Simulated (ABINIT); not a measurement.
# Re: positron calculation (part 1 of 2)

The run: positron calculation of Re (P6₃/mmc, 2 atoms in the cell). Method and program: Kohn-Sham DFT of a periodic cell, LDA, JTH PAW LDA v2.0, no spin polarisation (ABINIT 10.8.3).

The structure derives from an entry of the Crystallography Open Database.

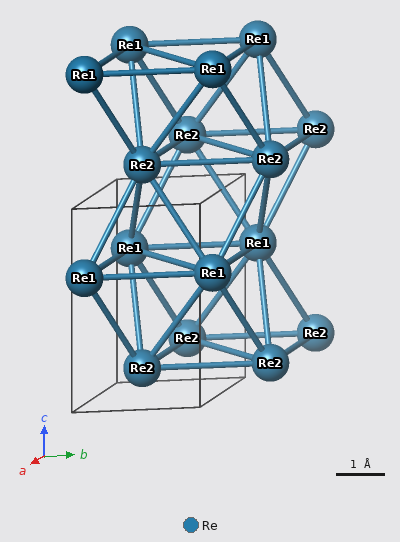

Fig. 1: The input geometry (ball-and-stick view of the cell of the calculation, repeated 2 × 2 × 2, seen slightly off an axis; atoms are numbered from 1 in the order of the input). An atom can appear more than once, as a periodic image. Near neighbours in the periodic cell (some may lie outside the picture): Re has 12 Re at 2.74 to 2.76 Å.

Input
```
ndtset 2

pp_dirpath "./"
pseudos "Re.LDA_PW-JTH.xml"

acell 3*1.0 Angstrom
rprim
     2.7608000000     0.0000000000     0.0000000000
    -1.3804000000     2.3909229348     0.0000000000
     0.0000000000     0.0000000000     4.4582000000
ntypat 1
znucl 75
natom 2
typat 1 1
xred
            2/3            1/3            3/4
            1/3            2/3            1/4

ecut 19.0
pawecutdg 38.0

ixc 7

nstep 80

iomode 3
prteig 0
prtebands 0
prtwf 0

kptopt1 1
ngkpt1 8 8 4
nshiftk1 1
shiftk1 0.0 0.0 0.0
nband1 19
occopt1 4
tsmear1 0.136 eV
tolvrs1 1.0e-10
prtden1 1

positron2 1
ixcpositron2 31
getden2 1
kptopt2 0
nkpt2 1
kpt2 0.0 0.0 0.0
nband2 1
occopt2 2
occ2 1.0
posocc2 1.0
toldfe2 1.0e-7
nline2 10
nnsclo2 2
optforces2 0
optstress2 0
prtden2 0
```

Hardware: 1 thread of Intel Xeon (Sapphire Rapids), 32 GiB of memory available, shared host.

Run as:
```bash
abinit run.abi > log 2>&1
```

The program's output
```
.Version 10.8.3 of ABINIT
 DATASET    1 : space group P6_3/m m c (#194); Bravais hP (primitive hexag.)
================================================================================
 Values of the parameters that define the memory need for DATASET  1.
     intxc =       0    ionmov =       0      iscf =      17    lmnmax =      18
     lnmax =       6     mgfft =      36  mpssoang =       3    mqgrid =    3001
     natom =       2  nloc_mem =       2    nspden =       1   nspinor =       1
    nsppol =       1      nsym =      24    n1xccc =       1    ntypat =       1
    occopt =       4   xclevel =       1
       mpw =         796          nfft =       20736          nkpt =          30
 PAW method is used; the additional fine FFT grid is defined by:
   mgfftf=        48    nfftf =     43200
================================================================================
================================================================================

 DATASET    2 : space group P6_3/m m c (#194); Bravais hP (primitive hexag.)
================================================================================
 Values of the parameters that define the memory need for DATASET  2.
     intxc =       0    ionmov =       0      iscf =      17    lmnmax =      18
     lnmax =       6     mgfft =      36  mpssoang =       3    mqgrid =    3001
     natom =       2  nloc_mem =       2    nspden =       1   nspinor =       1
    nsppol =       1      nsym =      24    n1xccc =       1    ntypat =       1
    occopt =       2   xclevel =       1
       mpw =         393          nfft =       20736          nkpt =           1
 PAW method is used; the additional fine FFT grid is defined by:
   mgfftf=        48    nfftf =     43200
================================================================================
================================================================================

--------------------------------------------------------------------------------
------------- Echo of variables that govern the present computation ------------
--------------------------------------------------------------------------------
 -outvars: echo values of preprocessed input variables --------
            acell      1.8897261259E+00  1.8897261259E+00  1.8897261259E+00 Bohr
              amu      1.86207000E+02
             ecut      1.90000000E+01 Hartree
           getden1          0
           getden2          1
              ixc           7
      ixcpositron1          1
      ixcpositron2         31
           jdtset        1    2
           kptopt1          1
           kptopt2          0
         kptrlatt        8    0    0      0    8    0      0    0    4
          kptrlen1     3.36991081E+01
          kptrlen2     3.00000000E+01
            natom           2
            nband1         19
            nband2          1
           ndtset           2
            ngfft          24      24      36
          ngfftdg          30      30      48
             nkpt1         30
             nkpt2          1
            nline1          4
            nline2         10
           nnsclo1          0
           nnsclo2          2
            nstep          80
             nsym          24
           ntypat           1
           occopt1          4
           occopt2          2
        optforces1          2
        optforces2          0
        optstress1          1
        optstress2          0
        pawecutdg      3.80000000E+01 Hartree
         positron1          0
         positron2          1
           prtden1          1
           prtden2          0
        prtebands           0
           prteig           0
            prtwf           0
            rprim      2.7608000000E+00  0.0000000000E+00  0.0000000000E+00
                      -1.3804000000E+00  2.3909229348E+00  0.0000000000E+00
                       0.0000000000E+00  0.0000000000E+00  4.4582000000E+00
           shiftk1     0.00000000E+00  0.00000000E+00  0.00000000E+00
           shiftk2     5.00000000E-01  5.00000000E-01  5.00000000E-01
          spgroup         194
           toldfe1     0.00000000E+00 Hartree
           toldfe2     1.00000000E-07 Hartree
           tolvrs1     1.00000000E-10
           tolvrs2     0.00000000E+00
           tsmear1     4.99790782E-03 Hartree
           tsmear2     1.00000000E-02 Hartree
            typat      1  1
           useylm           1
           xangst      1.3804000000E+00  7.9697431160E-01  3.3436500000E+00
                       2.3836161112E-17  1.5939486232E+00  1.1145500000E+00
            xcart      2.6085779442E+00  1.5060631783E+00  6.3185827609E+00
                       4.5043816396E-17  3.0121263566E+00  2.1061942536E+00
             xred      6.6666666667E-01  3.3333333333E-01  7.5000000000E-01
                       3.3333333333E-01  6.6666666667E-01  2.5000000000E-01
            znucl       75.00000

================================================================================

 chkinp: Checking input parameters for consistency, jdtset=   1.

 chkinp: Checking input parameters for consistency, jdtset=   2.

================================================================================
== DATASET  1 ==================================================================

--- !DatasetInfo
iteration_state: {dtset: 1, }
dimensions: {natom: 2, nkpt: 30, mband: 19, nsppol: 1, nspinor: 1, nspden: 1, mpw: 796, }
cutoff_energies: {ecut:  19.0, pawecutdg:  38.0, }
electrons: {nelect:   3.00000000E+01, charge:   0.00000000E+00, occopt:   4.00000000E+00, tsmear:   4.99790782E-03, }
meta: {optdriver: 0, ionmov: 0, optcell: 0, iscf: 17, paral_kgb: 0, }
...

 Exchange-correlation functional for the present dataset will be:
  LDA: Perdew-Wang 92 LSD fit to Ceperley-Alder data - ixc=7
  J.P.Perdew and Y.Wang, PRB 45, 13244 (1992)

 Real(R)+Recip(G) space primitive vectors, cartesian coordinates (Bohr,Bohr^-1):
 R(1)=  5.2171559  0.0000000  0.0000000  G(1)=  0.1916753  0.1106638  0.0000000
 R(2)= -2.6085779  4.5181895  0.0000000  G(2)=  0.0000000  0.2213276  0.0000000
 R(3)=  0.0000000  0.0000000  8.4247770  G(3)=  0.0000000  0.0000000  0.1186975
 Unit cell volume ucvol=  1.9858968E+02 bohr^3
 Angles (23,13,12)=  9.00000000E+01  9.00000000E+01  1.20000000E+02 degrees

 Coarse grid specifications (used for wave-functions):

 getcut: wavevector=  0.0000  0.0000  0.0000  ngfft=  24  24  36
         ecut(hartree)=     19.000   => boxcut(ratio)=   2.17772

 Fine grid specifications (used for densities):

 getcut: wavevector=  0.0000  0.0000  0.0000  ngfft=  30  30  48
         ecut(hartree)=     38.000   => boxcut(ratio)=   2.05317

--- Pseudopotential description ------------------------------------------------
- pspini: atom type   1  psp file is ./Re.LDA_PW-JTH.xml
 Pseudopotential format is: paw10
 basis_size (lnmax)=  6 (lmn_size= 18), orbitals=   0   0   1   1   2   2
 Spheres core radius: rc_sph= 2.21457510
 Shapefunction is BESSEL type: shapef(r,l)=aa(1,l)*jl(q(1,l)*r)+aa(2,l)*jl(q(2,l)*r)
 Radius for shape functions =  2.01218764
 Compensation charge density is not taken into account in XC energy/potential

   2.87316846E+03                                ecore*ucvol(ha*bohr**3)
--------------------------------------------------------------------------------

================================================================================

--- !BeginCycle
iteration_state: {dtset: 1, }
solver: {iscf: 17, nstep: 80, nline: 4, wfoptalg: 10, }
tolerances: {tolvrs: 1.00E-10, }
...

     iter   Etot(hartree)      deltaE(h)  residm     nres2
 ETOT  1  -160.38239477285    -1.604E+02 2.231E+00 7.275E+00
 ETOT  2  -161.12925549366    -7.469E-01 4.134E-02 1.092E+00
 ETOT  3  -161.12897155334     2.839E-04 1.716E-02 2.825E-01
 ETOT  4  -161.12897967651    -8.123E-06 8.028E-04 3.587E-03
 ETOT  5  -161.12897650744     3.169E-06 3.012E-04 7.736E-05
 ETOT  6  -161.12897673122    -2.238E-07 1.398E-04 7.860E-06
 ETOT  7  -161.12897672505     6.173E-09 1.249E-04 3.137E-07
 ETOT  8  -161.12897672480     2.520E-10 7.508E-05 7.963E-09
 ETOT  9  -161.12897672480     1.421E-13 7.999E-05 2.091E-09
 ETOT 10  -161.12897672480     2.188E-12 4.610E-05 1.964E-12

 At SCF step   10       nres2   =  1.96E-12 < tolvrs=  1.00E-10 =>converged.

 Cartesian components of stress tensor (hartree/bohr^3)
  sigma(1 1)=  4.04795985E-04  sigma(3 2)=  0.00000000E+00
  sigma(2 2)=  4.04795983E-04  sigma(3 1)=  0.00000000E+00
  sigma(3 3)=  3.06475950E-04  sigma(2 1)=  0.00000000E+00

--- !ResultsGS
iteration_state: {dtset: 1, }
comment   : Summary of ground state results
lattice_vectors:
- [  5.2171559,   0.0000000,   0.0000000, ]
- [ -2.6085779,   4.5181895,   0.0000000, ]
- [  0.0000000,   0.0000000,   8.4247770, ]
lattice_lengths: [   5.21716,    5.21716,    8.42478, ]
lattice_angles: [ 90.000,  90.000, 120.000, ] # degrees, (23, 13, 12)
lattice_volume:   1.9858968E+02
convergence: {deltae:  2.188E-12, res2:  1.964E-12, residm:  4.610E-05, diffor: null, }
etotal    :  -1.61128977E+02
entropy   :   0.00000000E+00
fermie    :   3.67883952E-01
cartesian_stress_tensor: # hartree/bohr^3
- [  4.04795985E-04,   0.00000000E+00,   0.00000000E+00, ]
- [  0.00000000E+00,   4.04795983E-04,   0.00000000E+00, ]
- [  0.00000000E+00,   0.00000000E+00,   3.06475950E-04, ]
pressure_GPa:  -1.0945E+01
xred      :
- [  6.6667E-01,   3.3333E-01,   7.5000E-01, Re]
- [  3.3333E-01,   6.6667E-01,   2.5000E-01, Re]
cartesian_forces: # hartree/bohr
- [ -2.58056811E-29,  -1.34090252E-28,  -0.00000000E+00, ]
- [  2.58056811E-29,   1.34090252E-28,  -0.00000000E+00, ]
force_length_stats: {min:   1.36550829E-28, max:   1.36550829E-28, mean:   1.36550829E-28, }
...

 Integrated electronic density in atomic spheres:
 ------------------------------------------------
 Atom  Sphere_radius  Integrated_density
    1        2.21458         12.12274682
    2        2.21458         12.12274682

================================================================================

 ----iterations are completed or convergence reached----

 Mean square residual over all n,k,spin=   89.177E-09; max=  46.097E-06
 reduced coordinates (array xred) for    2 atoms
       0.666666666667      0.333333333333      0.750000000000
       0.333333333333      0.666666666667      0.250000000000
 rms dE/dt=  3.2978E-28; max dE/dt=  5.3853E-28; dE/dt below (all hartree)
    1       0.000000000000      0.000000000000      0.000000000000
    2       0.000000000000     -0.000000000000      0.000000000000
```
